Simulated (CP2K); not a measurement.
**revPBE-D3(BJ)/TZV2P-MOLOPT-PBE-GTH (core potential) run of CH3F (fluoromethane)**

Aim: the vertical singlet–triplet gap of CH3F (fluoromethane) at revPBE-D3(BJ)/TZV2P-MOLOPT-PBE-GTH (core potential), from 2 runs. 

Program for the calculation: CP2K 2026.2.

1 further run of the same task is left out (set aside as unsound or not needed).

**Measured values to compare with.**

NIST CCCBDB quotes, for the gas: dipole moment 1.85 D.

The runs below are set against these values where they give the same quantity.

## 1. Starting point

The species is CH3F (5 atoms), meant as a singlet with charge 0. As SMILES, `CF`. Geometry: relaxed at PBE0-D4/def2-TZVP.

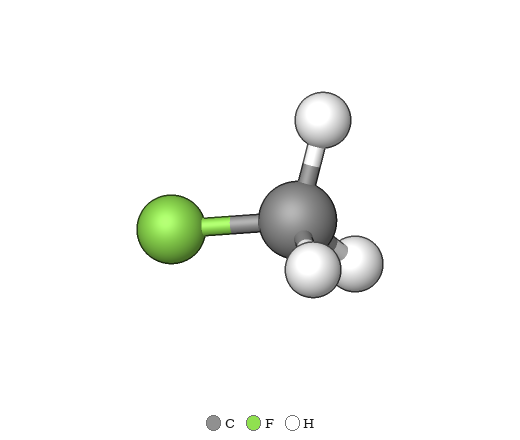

Viewed from a chosen angle; carbon grey, fluorine green, hydrogen white.

## 2. A single-point energy at revPBE-D3(BJ)/TZV2P-MOLOPT-PBE-GTH (core potential)

The input, run.inp:

```
&FORCE_EVAL
  METHOD Quickstep
  &DFT
    BASIS_SET_FILE_NAME BASIS_MOLOPT_UZH
    POTENTIAL_FILE_NAME POTENTIAL_UZH
    &QS
      METHOD GPW
      EPS_DEFAULT 1.0E-10
    &END QS
    &MGRID
      CUTOFF 400
      REL_CUTOFF 50
      NGRIDS 4
    &END MGRID
    &POISSON
      PERIODIC NONE
      POISSON_SOLVER MULTIPOLE
    &END POISSON
    &SCF
      SCF_GUESS ATOMIC
      EPS_SCF 1.0E-06
      MAX_SCF 40
      &OT
        MINIMIZER DIIS
        PRECONDITIONER FULL_ALL
      &END OT
      &OUTER_SCF
        EPS_SCF 1.0E-06
        MAX_SCF 8
      &END OUTER_SCF
    &END SCF
    &XC
      &XC_FUNCTIONAL
        &PBE
          PARAMETRIZATION REVPBE
        &END PBE
      &END XC_FUNCTIONAL
      &VDW_POTENTIAL
        POTENTIAL_TYPE PAIR_POTENTIAL
        &PAIR_POTENTIAL
          TYPE DFTD3(BJ)
          PARAMETER_FILE_NAME dftd3.dat
          REFERENCE_FUNCTIONAL revPBE
          R_CUTOFF 15
        &END PAIR_POTENTIAL
      &END VDW_POTENTIAL
    &END XC
    &PRINT
      &MOMENTS
        PERIODIC F
        REFERENCE COM
        MAX_MOMENT 1
      &END MOMENTS
      &MO_CUBES
        NLUMO 1
        NHOMO -1
        WRITE_CUBE F
      &END MO_CUBES
      &HIRSHFELD OFF
      &END HIRSHFELD
    &END PRINT
  &END DFT
  &SUBSYS
    &CELL
      ABC 9 8.5 8.8
      PERIODIC NONE
    &END CELL
    &COORD
      UNIT bohr
      C     -0.0958091     0.0621720     0.0147399
      F      2.0675494    -1.3426504    -0.3186078
      H     -1.7360914    -1.1846693    -0.1096041
      H     -0.1980433     1.5042220    -1.4588686
      H     -0.0374166     0.9609257     1.8721517
    &END COORD
    &TOPOLOGY
      &CENTER_COORDINATES
      &END CENTER_COORDINATES
    &END TOPOLOGY
    &KIND C
      BASIS_SET TZV2P-MOLOPT-PBE-GTH-q4
      POTENTIAL GTH-PBE-q4
    &END KIND
    &KIND F
      BASIS_SET TZV2P-MOLOPT-PBE-GTH-q7
      POTENTIAL GTH-PBE-q7
    &END KIND
    &KIND H
      BASIS_SET TZV2P-MOLOPT-PBE-GTH-q1
      POTENTIAL GTH-PBE-q1
    &END KIND
  &END SUBSYS
&END FORCE_EVAL

&GLOBAL
  PROJECT run
  RUN_TYPE ENERGY
  PRINT_LEVEL MEDIUM
&END GLOBAL
```

On the command line:

```console
$ OMP_NUM_THREADS=1 cp2k.psmp -i run.inp > run.out 2>&1
```

The log of the run, cut to the lines that bear on the results:

```text
CP2K| version string:                                       CP2K version 2026.2
[...]
 GLOBAL| Method name                                                        CP2K
[...]
 GLOBAL| Run type                                                         ENERGY
[...]
 DFT| Spin restricted Kohn-Sham (RKS) calculation                            RKS
 DFT| Multiplicity                                                             1
[...]
 DFT| Charge                                                                   0
[...]
 FUNCTIONAL| PBE:
[...]
 QS| Method:                                                                 GPW
[...]
 QS| Density cutoff [a.u.]:                                                200.0
[...]
 QS| Relative density cutoff [a.u.]:                                        25.0
[...]
                             - Atoms:                                          5
[...]
                             - Spherical basis functions:                    100
[...]
 Number of electrons:                                                         14
[...]
     1 OT DIIS     0.15E+00    0.8     0.14731158       -30.0946933240 -3.01E+01
[...]
    22 OT DIIS     0.15E+00    0.8     0.00000065       -31.7524979458 -1.16E-10
  *** SCF run converged in    22 steps ***
[...]
  Overlap energy of the core charge distribution:               0.00000090655794
  Self energy of the core charge distribution:                -81.90390516126297
  Core Hamiltonian energy:                                     23.88047270541121
  Hartree energy:                                              33.80934811518257
  Exchange-correlation energy:                                 -7.53468581880890
  Dispersion energy:                                           -0.00372869286943
  Total energy:                                               -31.75249794578957
[...]
                     Mulliken Population Analysis
 #  Atom  Element  Kind  Atomic population                           Net charge
       1     C        1          3.773359                              0.226641
       2     F        2          7.266768                             -0.266768
       3     H        3          0.986602                              0.013398
       4     H        3          0.986772                              0.013228
       5     H        3          0.986500                              0.013500
 # Total charge                             14.000000                 -0.000000
[...]
  Dipole moment [Debye]
    X= -0.1403737E+01 Y=  0.9126859E+00 Z=  0.2165972E+00  Total=      1.6883089
[...]
 HOMO - LUMO gap [eV] :    9.099415
 ENERGY| Total FORCE_EVAL ( QS ) energy [hartree]            -31.752497945789575
[...]
```

Run time: 20 s. Hardware: 1 thread of Arm Neoverse V1, shared host; peak memory 0.62 GiB.

## 3. The triplet

The input, gas.inp:

```
&FORCE_EVAL
 METHOD QS
 &DFT
  BASIS_SET_FILE_NAME BASIS_MOLOPT_UZH
  POTENTIAL_FILE_NAME POTENTIAL_UZH
  MULTIPLICITY 3
  UKS T
  &QS
   METHOD GPW
   EPS_DEFAULT 1.0E-10
  &END QS
  &MGRID
   CUTOFF 400
   REL_CUTOFF 50
   NGRIDS 4
  &END MGRID
  &POISSON
   PERIODIC NONE
   POISSON_SOLVER MULTIPOLE
  &END POISSON
  &SCF
   SCF_GUESS ATOMIC
   EPS_SCF 1.0E-06
   MAX_SCF 40
   &OT
    MINIMIZER DIIS
    PRECONDITIONER FULL_ALL
   &END OT
   &OUTER_SCF
    EPS_SCF 1.0E-06
    MAX_SCF 8
   &END OUTER_SCF
  &END SCF
  &XC
   &XC_FUNCTIONAL
    &PBE
     PARAMETRIZATION REVPBE
    &END PBE
   &END XC_FUNCTIONAL
   &VDW_POTENTIAL
    POTENTIAL_TYPE PAIR_POTENTIAL
    &PAIR_POTENTIAL
     TYPE DFTD3(BJ)
     PARAMETER_FILE_NAME dftd3.dat
     REFERENCE_FUNCTIONAL revPBE
     R_CUTOFF 15
    &END PAIR_POTENTIAL
   &END VDW_POTENTIAL
  &END XC
  &PRINT
   &MOMENTS
    PERIODIC F
    REFERENCE COM
    MAX_MOMENT 1
   &END MOMENTS
   &MO_CUBES
    NLUMO 1
    NHOMO -1
    WRITE_CUBE F
   &END MO_CUBES
   &HIRSHFELD OFF
   &END HIRSHFELD
  &END PRINT
 &END DFT
 &SUBSYS
  &CELL
   ABC 9 8.5 8.8
   PERIODIC NONE
  &END CELL
  &COORD
   C     -0.050700     0.032900     0.007800
   F      1.094100    -0.710500    -0.168600
   H     -0.918700    -0.626900    -0.058000
   H     -0.104800     0.796000    -0.772000
   H     -0.019800     0.508500     0.990700
  &END COORD
  &TOPOLOGY
   &CENTER_COORDINATES
   &END CENTER_COORDINATES
  &END TOPOLOGY
  &KIND C
   BASIS_SET TZV2P-MOLOPT-PBE-GTH-q4
   POTENTIAL GTH-PBE-q4
  &END KIND
  &KIND F
   BASIS_SET TZV2P-MOLOPT-PBE-GTH-q7
   POTENTIAL GTH-PBE-q7
  &END KIND
  &KIND H
   BASIS_SET TZV2P-MOLOPT-PBE-GTH-q1
   POTENTIAL GTH-PBE-q1
  &END KIND
 &END SUBSYS
&END FORCE_EVAL

&GLOBAL
 PROJECT gas
 RUN_TYPE ENERGY
 PRINT_LEVEL MEDIUM
&END GLOBAL
```

On the command line:

```console
$ OMP_NUM_THREADS=1 cp2k.psmp -i gas.inp -o gas.out
```

The log of the run, cut to the lines that bear on the results:

```text
CP2K| version string:                                       CP2K version 2026.2
[...]
 GLOBAL| Method name                                                        CP2K
[...]
 GLOBAL| Run type                                                         ENERGY
[...]
 DFT| Spin unrestricted (spin-polarized) Kohn-Sham calculation               UKS
 DFT| Multiplicity                                                             3
[...]
 DFT| Charge                                                                   0
[...]
 FUNCTIONAL| PBE:
[...]
 QS| Method:                                                                 GPW
[...]
 QS| Density cutoff [a.u.]:                                                200.0
[...]
 QS| Relative density cutoff [a.u.]:                                        25.0
[...]
                             - Atoms:                                          5
[...]
                             - Spherical basis functions:                    100
[...]
 Number of electrons:                                                          8
[...]
     1 OT DIIS     0.15E+00    1.3     0.07792368       -30.1019698476 -3.01E+01
[...]
    33 OT DIIS     0.15E+00    1.4     0.00000095       -31.4255399186 -6.57E-10
  *** SCF run converged in    33 steps ***
[...]
  Overlap energy of the core charge distribution:               0.00000090655800
  Self energy of the core charge distribution:                -81.90390516126297
  Core Hamiltonian energy:                                     23.87196141625230
  Hartree energy:                                              34.02788624506452
  Exchange-correlation energy:                                 -7.41775463238198
  Dispersion energy:                                           -0.00372869287201
  Total energy:                                               -31.42553991864214
[...]
  Dipole moment [Debye]
    X= -0.1439170E+00 Y=  0.2632322E+00 Z= -0.1687220E+00  Total=      0.3441953
[...]
 WARNING : did not converge in ot_eigensolver
 number of iterations          299  exceeded maximum
 current gradient / target gradient   5.4193858920786581E-005  /    1.0000000000000001E-005
[...]
 WARNING : did not converge in ot_eigensolver
 number of iterations          299  exceeded maximum
 current gradient / target gradient   7.9835293646446579E-005  /    1.0000000000000001E-005
[...]
 HOMO - LUMO gap [eV] :    0.252380
 ENERGY| Total FORCE_EVAL ( QS ) energy [hartree]            -31.425539918642137
[...]
```

Run time: 50 s. Hardware: 1 thread of Arm Neoverse V1, shared host; peak memory 0.78 GiB.

## 4. Results

Level: revPBE-D3(BJ)/TZV2P-MOLOPT-PBE-GTH (core potential).

| quantity | value |
| --- | --- |
| singlet: total energy | -31.75250 Eh |
| singlet: dipole moment | 1.69 D |
| singlet: HOMO energy | -7.95 eV |
| singlet: LUMO energy | 1.15 eV |
| singlet: HOMO–LUMO gap | 9.10 eV |
| singlet: dispersion energy | -9.79 kJ/mol |
| triplet: total energy | -31.42554 Eh |
| triplet: dipole moment | 0.34 D |
| triplet: HOMO energy (highest over α and β) | -0.22 eV |
| triplet: dispersion energy | -9.79 kJ/mol |
| triplet: ⟨S²⟩ | 2.002 |
| vertical energy of the triplet above the singlet | 8.897 eV |

At this shape the triplet lies 8.90 eV (858 kJ/mol) above the singlet. At revPBE-D3(BJ)/TZV2P-MOLOPT-PBE-GTH: The measured dipole moment is 1.85 D (NIST CCCBDB); the computed value is 0.16 D (9 %) too low.
